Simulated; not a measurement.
**Molecular dynamics of SnH₃S₃Cl**

SnH₃S₃Cl, computed with RKS BLYP/def2-SVP.

The geometry comes from this level: PBE0-D4/def2-TZVP. Figures and captions count atoms from 1; the log counts them from 0 in places.

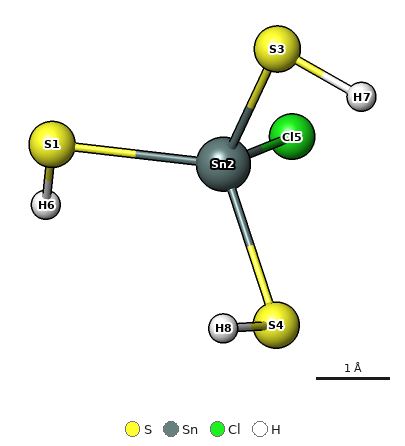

Fig. 1: The starting structure (ball-and-stick view, seen at a tilt; atoms are numbered from 1 in the order of the input). Sticks mark near contacts.

### The input
```yaml
crystal:
  periodic: [false, false, false]
  atoms:
    - {symbol: S, position_ang: [-1.335090, 1.551816, 1.197999]}
    - {symbol: Sn, position_ang: [0.191901, 0.281983, -0.113745]}
    - {symbol: S, position_ang: [1.969832, -0.301454, 1.357025]}
    - {symbol: S, position_ang: [-0.761596, -1.610146, -1.208736]}
    - {symbol: Cl, position_ang: [0.939047, 1.559332, -1.904321]}
    - {symbol: H, position_ang: [-2.068899, 1.873860, 0.118066]}
    - {symbol: H, position_ang: [2.369355, -1.295735, 0.544641]}
    - {symbol: H, position_ang: [-1.212351, -2.116655, -0.046829]}
basis:
  gaussian: {orbitals: def2-SVP}
hamiltonian: {xc: {name: BLYP}}
md: {timestep: 1 fs, n_steps: 20, ensemble: nvt_nose_hoover, temperature: 700, initial_velocities: maxwell_boltzmann, seed: 798}
```

Command:
```bash
dft run in.yaml --threads 4 --pin off --events-out ev --progress --plain --max-ram 10444MiB
```

### The program's output
```
Functional definition: BLYP
  name "BLYP"
  cite "Becke, Phys. Rev. A 38, 3098 (1988) doi:10.1103/PhysRevA.38.3098"
  cite "Lee, Yang & Parr, Phys. Rev. B 37, 785 (1988) doi:10.1103/PhysRevB.37.785"
  parameter beta = 0.0042
  parameter a = 0.04918
  parameter b = 0.132
  parameter c = 0.2533
  parameter d = 0.349
  exchange = b88_x(beta = beta)
  correlation = lyp_c(a = a, b = b, c = c, d = d)
1275 factors; their error is unknown
mean field evaluation 1: about -50894.0320 eV, gradient 2.8e1 eV
mean field evaluation 2: about -50890.9192 eV, gradient 4.3e1 eV
mean field evaluation 4: about -50896.2452 eV, gradient 9.3e-1 eV
mean field evaluation 8: about -50896.2534 eV, gradient 3.6e-2 eV
mean field evaluation 16: about -50896.1840 eV, gradient 1.2e-5 eV
mean field -50896.18403361 eV, -1870.4002645627 hartree, gradient 1.2e-5 eV, S^2 0.000000; 0 other end points of the search recorded, 0 dependent functions left out
the calculation of the forces begins
reference -50896.18438766 eV, -1870.4002775738 hartree; 45, 45 occupied and 68, 68 virtual orbitals, 1275 factors
md step     0: t =     0.00 fs  T =   700.0 K  F+E_penalty+E_count = -50896.18403361 eV  E_kin = 0.542892 eV  conserved = -50895.64114162 eV  (26 SCF iters)
these checks for a lower state are left out or cut short: starts, cluster_reference, orbital_swaps, neighbouring_geometries, increment
1275 factors; their error is unknown
mean field -50896.18933756 eV, -1870.4004594790 hartree, gradient 4.5e-5 eV, S^2 0.000000; 0 other end points of the search recorded, 0 dependent functions left out
[... from here on the field's lines of each further geometry are left out, up to the last ...]
md step     1: t =     1.00 fs  T =   706.5 K  F+E_penalty+E_count = -50896.18933756 eV  E_kin = 0.547951 eV  conserved = -50895.64138654 eV  (25 SCF iters)
md step     2: t =     2.00 fs  T =   643.7 K  F+E_penalty+E_count = -50896.13835482 eV  E_kin = 0.499262 eV  conserved = -50895.63909252 eV  (25 SCF iters)
md step     3: t =     3.00 fs  T =   551.5 K  F+E_penalty+E_count = -50896.06426762 eV  E_kin = 0.427747 eV  conserved = -50895.63652825 eV  (25 SCF iters)
md step     4: t =     4.00 fs  T =   479.2 K  F+E_penalty+E_count = -50896.00667222 eV  E_kin = 0.371660 eV  conserved = -50895.63504339 eV  (25 SCF iters)
md step     5: t =     5.00 fs  T =   456.5 K  F+E_penalty+E_count = -50895.98912706 eV  E_kin = 0.354068 eV  conserved = -50895.63513344 eV  (25 SCF iters)
md step     6: t =     6.00 fs  T =   481.6 K  F+E_penalty+E_count = -50896.01016622 eV  E_kin = 0.373500 eV  conserved = -50895.63681011 eV  (25 SCF iters)
md step     7: t =     7.00 fs  T =   521.1 K  F+E_penalty+E_count = -50896.04342528 eV  E_kin = 0.404176 eV  conserved = -50895.63949029 eV  (25 SCF iters)
md step     8: t =     8.00 fs  T =   525.3 K  F+E_penalty+E_count = -50896.04852525 eV  E_kin = 0.407376 eV  conserved = -50895.64151345 eV  (25 SCF iters)
md step     9: t =     9.00 fs  T =   462.1 K  F+E_penalty+E_count = -50895.99832179 eV  E_kin = 0.358409 eV  conserved = -50895.64041255 eV  (25 SCF iters)
md step    10: t =    10.00 fs  T =   359.8 K  F+E_penalty+E_count = -50895.91429641 eV  E_kin = 0.279079 eV  conserved = -50895.63585202 eV  (25 SCF iters)
md step    11: t =    11.00 fs  T =   301.1 K  F+E_penalty+E_count = -50895.86551838 eV  E_kin = 0.233540 eV  conserved = -50895.63274613 eV  (25 SCF iters)
md step    12: t =    12.00 fs  T =   337.9 K  F+E_penalty+E_count = -50895.89656902 eV  E_kin = 0.262089 eV  conserved = -50895.63540520 eV  (26 SCF iters)
md step    13: t =    13.00 fs  T =   426.5 K  F+E_penalty+E_count = -50895.96960508 eV  E_kin = 0.330807 eV  conserved = -50895.63994204 eV  (25 SCF iters)
md step    14: t =    14.00 fs  T =   485.4 K  F+E_penalty+E_count = -50896.01618930 eV  E_kin = 0.376420 eV  conserved = -50895.64120122 eV  (25 SCF iters)
md step    15: t =    15.00 fs  T =   482.9 K  F+E_penalty+E_count = -50896.01210179 eV  E_kin = 0.374533 eV  conserved = -50895.63933163 eV  (25 SCF iters)
md step    16: t =    16.00 fs  T =   447.4 K  F+E_penalty+E_count = -50895.98163605 eV  E_kin = 0.346996 eV  conserved = -50895.63674359 eV  (25 SCF iters)
md step    17: t =    17.00 fs  T =   426.6 K  F+E_penalty+E_count = -50895.96345128 eV  E_kin = 0.330835 eV  conserved = -50895.63506403 eV  (25 SCF iters)
md step    18: t =    18.00 fs  T =   453.5 K  F+E_penalty+E_count = -50895.98379859 eV  E_kin = 0.351707 eV  conserved = -50895.63491381 eV  (25 SCF iters)
md step    19: t =    19.00 fs  T =   531.2 K  F+E_penalty+E_count = -50896.04506336 eV  E_kin = 0.411984 eV  conserved = -50895.63634793 eV  (25 SCF iters)
the calculation of the forces begins
reference -50896.12501922 eV, -1870.3980958236 hartree; 45, 45 occupied and 68, 68 virtual orbitals, 1275 factors
1275 factors; their error is unknown
mean field evaluation 128: about -50896.1247 eV, gradient 6.8e-2 eV
mean field -50896.12466677 eV, -1870.3980828714 hartree, gradient 4.5e-5 eV, S^2 0.000000; 1 other end points of the search recorded, 0 dependent functions left out
the calculation of the forces begins
reference -50896.12501922 eV, -1870.3980958236 hartree; 45, 45 occupied and 68, 68 virtual orbitals, 1275 factors
md step    20: t =    20.00 fs  T =   631.3 K  F+E_penalty+E_count = -50896.12466677 eV  E_kin = 0.489608 eV  conserved = -50895.63887608 eV  (27 SCF iters)
```

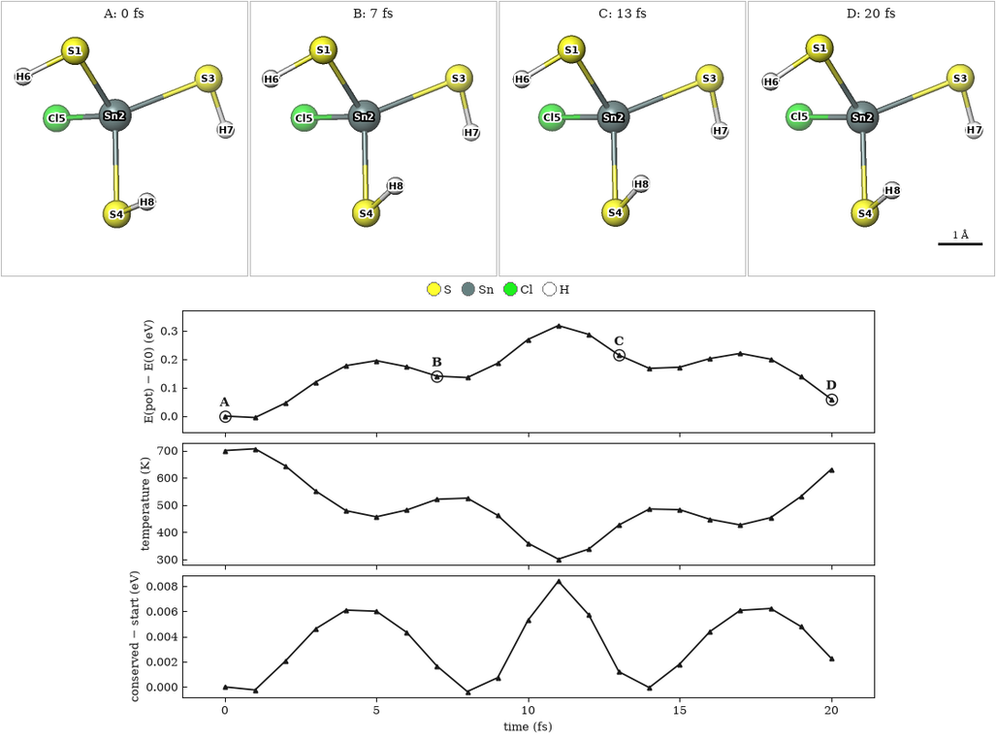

Fig. 2: Frames of the molecular dynamics (ball-and-stick, seen at a tilt) above the curves, on which the letters mark them. The trajectory kept here has 21 frames over 20 fs. The temperature starts at 700 K, ranges from 301 to 707 K and averages 444 K over the second half. The potential energy ends 0.059 eV above its first value. The conserved quantity stays within 0.0088 eV. After an unweighted best fit of the last frame on the first, the root-mean-square displacement is 0.15 Å, and H6 has moved furthest (0.24 Å).

```
Total energy: -50896.12501922 eV, -1870.3980958236 hartree
Atom 0 at    -1.375061     1.629733     1.217298 Å, force    -0.115462    -0.186115    -0.278141 eV/Å
Atom 1 at     0.200665     0.248995    -0.143163 Å, force     0.623661     1.892407     0.990487 eV/Å
Atom 2 at     2.005115    -0.365818     1.452208 Å, force     0.003335    -0.238901    -0.558693 eV/Å
Atom 3 at    -0.749337    -1.609134    -1.168000 Å, force    -1.190215    -1.645849     0.558149 eV/Å
Atom 4 at     0.908441     1.655599    -1.953466 Å, force     0.133320    -0.036445    -0.058685 eV/Å
Atom 5 at    -2.309392     1.712780     0.203210 Å, force     0.291917    -0.033021     0.218205 eV/Å
Atom 6 at     2.437314    -1.302629     0.526421 Å, force    -0.046773     0.261865     0.386366 eV/Å
Atom 7 at    -1.236368    -1.912579     0.142291 Å, force     0.300217    -0.013941    -1.257687 eV/Å
Dipole moment:    -0.214335    -0.430630     0.058015 e Å
```

### Trajectory as extended XYZ (Å, eV, eV/Å), 12 of the 21 frames kept, from step=0 to step=20
```
8
Properties=species:S:1:pos:R:3:forces:R:3 step=0 time_fs=0.0 energy=-50896.18403 temperature=700.0
S    -1.3351    1.5518    1.1980   -0.3634   0.4021   0.9792
Sn    0.1919    0.2820   -0.1137   -0.0580  -0.0935   0.0950
S     1.9698   -0.3015    1.3570    0.5968   0.1415   0.9375
S    -0.7616   -1.6101   -1.2087   -0.2329  -0.6200  -0.8837
Cl    0.9390    1.5593   -1.9043    0.3728   0.6347  -0.8736
H    -2.0689    1.8739    0.1181   -0.2935   0.1492  -0.3968
H     2.3694   -1.2957    0.5446    0.1689  -0.3901  -0.2903
H    -1.2124   -2.1167   -0.0468   -0.1906  -0.2239   0.4328
8
Properties=species:S:1:pos:R:3:forces:R:3 step=2 time_fs=2.0 energy=-50896.13836 temperature=643.7
S    -1.3362    1.5579    1.1992   -0.9804   0.6130  -0.0284
Sn    0.1922    0.2771   -0.1173    0.0506   0.2614   0.1884
S     1.9713   -0.3066    1.3659    0.6318  -0.2134   0.5073
S    -0.7562   -1.6031   -1.2056   -0.8368  -1.2757   0.7153
Cl    0.9343    1.5666   -1.9062    0.3826   0.6233  -0.8352
H    -2.1265    1.8693    0.0897    0.4029  -0.1435   0.5604
H     2.3540   -1.2977    0.5100    0.0763  -0.0479   0.0482
H    -1.1960   -2.0394    0.0778    0.2729   0.1828  -1.1559
8
Properties=species:S:1:pos:R:3:forces:R:3 step=4 time_fs=4.0 energy=-50896.00667 temperature=479.2
S    -1.3384    1.5648    1.2004   -1.2204   0.6320  -0.4747
Sn    0.1926    0.2722   -0.1208    0.1709   0.6170   0.2865
S     1.9736   -0.3119    1.3754    0.6474  -0.5474   0.0590
S    -0.7519   -1.5976   -1.2016   -1.0570  -1.4629   1.3940
Cl    0.9300    1.5745   -1.9089    0.3810   0.5955  -0.7786
H    -2.1696    1.8598    0.0814    0.7275  -0.2476   0.9462
H     2.3416   -1.3015    0.4772   -0.0062   0.2810   0.3995
H    -1.1701   -1.9562    0.1606    0.3568   0.1322  -1.8320
8
Properties=species:S:1:pos:R:3:forces:R:3 step=5 time_fs=5.0 energy=-50895.98913 temperature=456.5
S    -1.3400    1.5685    1.2008   -1.1583   0.5699  -0.4551
Sn    0.1928    0.2699   -0.1225    0.2384   0.7985   0.3332
S     1.9751   -0.3148    1.3803    0.6142  -0.6147  -0.0843
S    -0.7502   -1.5955   -1.1990   -1.0567  -1.4497   1.3978
Cl    0.9280    1.5787   -1.9106    0.3762   0.5761  -0.7432
H    -2.1812    1.8516    0.0902    0.7093  -0.2298   0.8924
H     2.3354   -1.3001    0.4658   -0.0104   0.3483   0.4927
H    -1.1521   -1.9124    0.1767    0.2873   0.0014  -1.8334
8
Properties=species:S:1:pos:R:3:forces:R:3 step=7 time_fs=7.0 energy=-50896.04343 temperature=521.1
S    -1.3443    1.5764    1.2013   -0.6479   0.3277   0.0570
Sn    0.1932    0.2654   -0.1259    0.3891   1.1729   0.4165
S     1.9784   -0.3212    1.3898    0.4556  -0.5024  -0.1413
S    -0.7477   -1.5926   -1.1927   -0.8648  -1.2951   0.6984
Cl    0.9243    1.5875   -1.9146    0.3597   0.5272  -0.6602
H    -2.1854    1.8292    0.1316    0.2895  -0.0804   0.3056
H     2.3230   -1.2873    0.4572    0.0666   0.2404   0.4476
H    -1.1090   -1.8265    0.1585   -0.0478  -0.3903  -1.1236
8
Properties=species:S:1:pos:R:3:forces:R:3 step=9 time_fs=9.0 energy=-50895.99832 temperature=462.1
S    -1.3494    1.5847    1.2018    0.2371   0.0145   0.9804
Sn    0.1938    0.2612   -0.1291    0.5449   1.5389   0.4904
S     1.9824   -0.3282    1.3992    0.2096  -0.1275   0.0736
S    -0.7462   -1.5912   -1.1856   -0.4282  -1.0575  -1.0595
Cl    0.9210    1.5969   -1.9193    0.3358   0.4652  -0.5658
H    -2.1796    1.8039    0.1835   -0.5026   0.1374  -0.6962
H     2.3134   -1.2660    0.4652    0.2256  -0.1226   0.1321
H    -1.0684   -1.7557    0.1000   -0.6221  -0.8485   0.6449
8
Properties=species:S:1:pos:R:3:forces:R:3 step=11 time_fs=11.0 energy=-50895.86552 temperature=301.1
S    -1.3542    1.5931    1.2035    0.6898  -0.1349   1.3299
Sn    0.1945    0.2576   -0.1321    0.6642   1.8244   0.5698
S     1.9866   -0.3353    1.4087   -0.0190   0.2478   0.3190
S    -0.7452   -1.5911   -1.1797   -0.1067  -0.9701  -2.4888
Cl    0.9181    1.6069   -1.9246    0.3070   0.3909  -0.4694
H    -2.1919    1.7835    0.2101   -0.8647   0.1985  -1.1190
H     2.3124   -1.2493    0.4781    0.3666  -0.4736  -0.2051
H    -1.0513   -1.7167    0.0657   -1.0372  -1.0830   2.0637
8
Properties=species:S:1:pos:R:3:forces:R:3 step=13 time_fs=13.0 energy=-50895.96960 temperature=426.5
S    -1.3582    1.6013    1.2067    0.1509  -0.0541   0.5260
Sn    0.1955    0.2546   -0.1350    0.7142   1.9699   0.6651
S     1.9908   -0.3421    1.4185   -0.0982   0.2756   0.2355
S    -0.7444   -1.5922   -1.1767   -0.4322  -1.1697  -1.3600
Cl    0.9155    1.6173   -1.9304    0.2747   0.3067  -0.3783
H    -2.2348    1.7700    0.1971   -0.2408   0.0442  -0.3784
H     2.3251   -1.2499    0.4840    0.3605  -0.4609  -0.2002
H    -1.0719   -1.7182    0.1031   -0.7291  -0.9116   0.8902
8
Properties=species:S:1:pos:R:3:forces:R:3 step=15 time_fs=15.0 energy=-50896.01210 temperature=482.9
S    -1.3621    1.6094    1.2106   -0.5559   0.0210  -0.4223
Sn    0.1967    0.2522   -0.1377    0.7059   1.9968   0.7724
S     1.9948   -0.3487    1.4286   -0.0273  -0.0294  -0.1730
S    -0.7442   -1.5947   -1.1752   -0.9702  -1.4511   0.4049
Cl    0.9132    1.6280   -1.9367    0.2384   0.2142  -0.2898
H    -2.2866    1.7583    0.1698    0.5461  -0.0941   0.5119
H     2.3512   -1.2672    0.4832    0.2041  -0.1022   0.1412
H    -1.1198   -1.7542    0.1734   -0.1412  -0.5553  -0.9453
8
Properties=species:S:1:pos:R:3:forces:R:3 step=16 time_fs=16.0 energy=-50895.98164 temperature=447.4
S    -1.3643    1.6135    1.2124   -0.7453   0.0177  -0.7004
Sn    0.1974    0.2512   -0.1389    0.6921   1.9876   0.8250
S     1.9969   -0.3519    1.4336    0.0232  -0.1955  -0.3847
S    -0.7445   -1.5966   -1.1744   -1.1591  -1.5652   0.9137
Cl    0.9121    1.6334   -1.9399    0.2188   0.1656  -0.2449
H    -2.3063    1.7514    0.1616    0.7744  -0.1208   0.7609
H     2.3676   -1.2783    0.4839    0.1100   0.0936   0.3222
H    -1.1472   -1.7811    0.1990    0.0859  -0.3831  -1.4918
8
Properties=species:S:1:pos:R:3:forces:R:3 step=18 time_fs=18.0 energy=-50895.98380 temperature=453.5
S    -1.3693    1.6216    1.2153   -0.7106  -0.0576  -0.7929
Sn    0.1989    0.2498   -0.1412    0.6610   1.9515   0.9176
S     2.0010   -0.3587    1.4433    0.0738  -0.3674  -0.6301
S    -0.7461   -1.6019   -1.1719   -1.3307  -1.7001   1.1797
Cl    0.9102    1.6445   -1.9466    0.1771   0.0657  -0.1528
H    -2.3228    1.7340    0.1679    0.8151  -0.1044   0.7937
H     2.4028   -1.2963    0.4958   -0.0290   0.3273   0.5101
H    -1.1980   -1.8444    0.2045    0.3433  -0.1150  -1.8253
8
Properties=species:S:1:pos:R:3:forces:R:3 step=20 time_fs=20.0 energy=-50896.12467 temperature=631.3
S    -1.3751    1.6297    1.2173   -0.1155  -0.1861  -0.2781
Sn    0.2007    0.2490   -0.1432    0.6237   1.8924   0.9905
S     2.0051   -0.3658    1.4522    0.0033  -0.2389  -0.5587
S    -0.7493   -1.6091   -1.1680   -1.1902  -1.6458   0.5581
Cl    0.9084    1.6556   -1.9535    0.1333  -0.0364  -0.0587
H    -2.3094    1.7128    0.2032    0.2919  -0.0330   0.2182
H     2.4373   -1.3026    0.5264   -0.0468   0.2619   0.3864
H    -1.2364   -1.9126    0.1423    0.3002  -0.0139  -1.2577
```

### Summary

| quantity | value |
| --- | --- |
| outcome | finished |
| mean temperature over the second half | 444 K |
| trajectory | 20 steps, 20 fs |
| ensemble | nvt_nose_hoover |
| temperature in the input | 700 K |
| time step | 1 fs |
| potential energy (last step) | −50896.1250 eV |
| SCF solution under orbital rotations (last step) | stable |
| largest force (length of the vector) (last step) | 2.225 eV/Å |
| dipole moment (last step) | 2.33 D |
| hardware | 4 threads of Intel Xeon @ 2.50GHz, 180 GiB of memory available, shared host |
| wall time | 52 s (CPU time 2.6 min) |
| peak memory | 0.47 GiB |

So short a trajectory is not equilibrated. The mean temperature stays far from the 700 K of the thermostat over the second half: the run isn't equilibrated.
